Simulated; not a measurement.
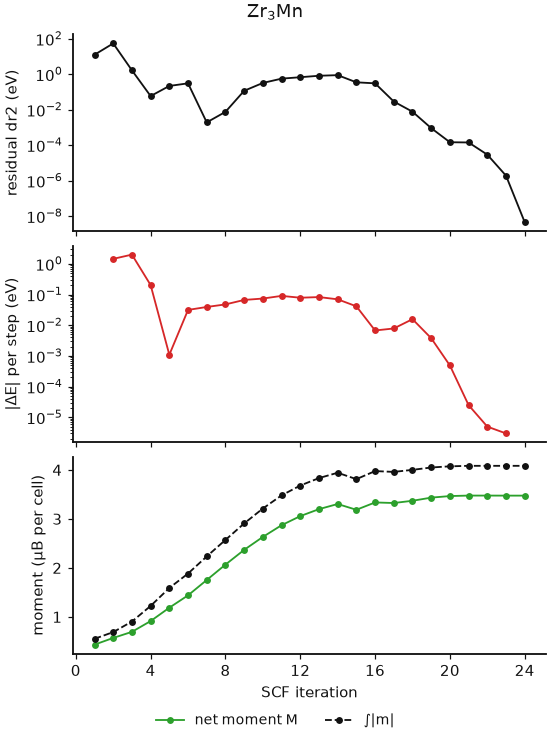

The plot shows the SCF iterations of a calculation: density residual dr2, step-to-step change of the Harris–Foulkes energy, magnetic moments. Energy differences below 3 × 10⁻⁶ eV aren't drawn. dr2 is the charge part; the magnetisation has a residual of its own.

System: Zr3Mn (Pm-3m, 4 atoms in the cell).
Method: DFT PBE, scalar-relativistic, plane waves, PAW; cutoff 420 eV, 10×10×10 k-mesh, Gaussian smearing of 0.1 eV, collinear spins.

**Was self-consistency reached?**

Converged, in 24 iterations. The residual falls unevenly and jumps up by a factor of two or more 5 times on the way down. The program keeps the magnetisation out of the quasi-Newton mixer until iteration 14 and then restarts the mixer with it. From the first spectrum the program read the system as a metal and chose the Kerker preconditioner.

**How do the moments develop?**

The net moment goes from 0.4 to 3.5 μB per cell. ∫|m| ends at 4.1 μB.

The PBE single point behind this (4 atoms in its input) took 33 s on one thread of Arm Neoverse V2, with a peak memory of 0.49 GiB. Command: `dft run input.yaml --threads 1 --pin off --max-ram 2560MiB --backend cpu --events-out ev --progress --plain --runs-dir out`. The host was shared with other jobs. The program was a development build.
